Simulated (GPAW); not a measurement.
# The S K absorption edge of TaS₂: what the core hole does

TaS₂, trigonal, space group R3̄m (No. 166); a = 3.320 Å and c = 18.290 Å. The absorbing S atom has three Ta at 2.45 Å as nearest neighbours. GPAW gave the spectrum, with LDA and dipole transitions into the empty bands. Each line is drawn as a Gaussian of 0.9 eV full width that widens to 3.5 eV at 25 eV.

Both curves are for the same site and scaled to the same mean over the first 20 eV, so a change of the whole doesn't show. Each counts energy from its own Fermi level.

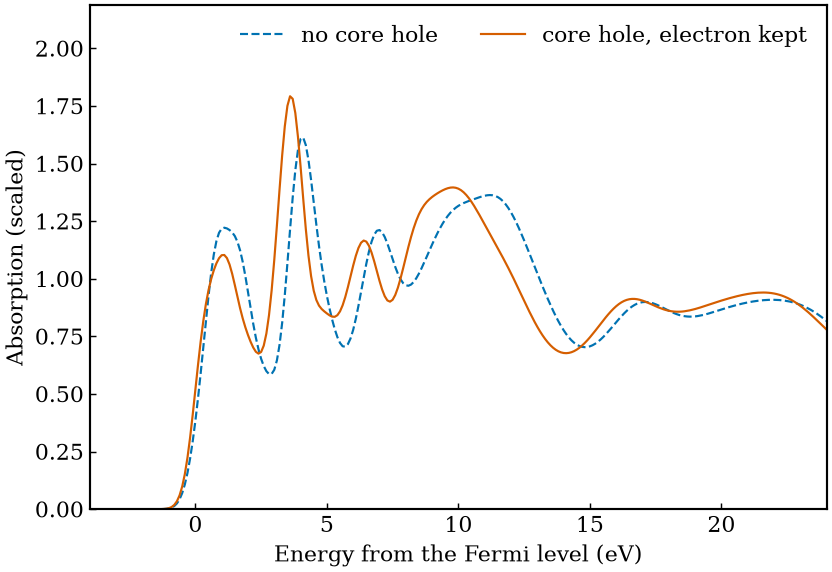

Point by point the curves differ by up to 41 % of the greatest height. With holes 5.8 Å apart the shape may not be converged with the size of the cell. This is not the usual form of TaS₂, which has the space group P6₃/mmc.

Unless a measurement is named, the values are calculated.

Wall times of the underlying runs (GPAW, LDA, TaS2, cutoff 430 eV), all on 4 MPI ranks of Intel Xeon 6975P-C (Granite Rapids), shared host:

| run | atoms | k-mesh | spectrum's k-mesh | empty bands | core hole | wall time |
| --- | --- | --- | --- | --- | --- | --- |
| SCF | 3 | 9×9×9 | – | – | – | 28 s |
| core-level spectrum | 3 | 12×12×12 | 9×9×9 | 43 | – | 3 min |
| core-level spectrum | 9 | 4×4×4 | 5×5×4 | 122 | XCH | 83 s |
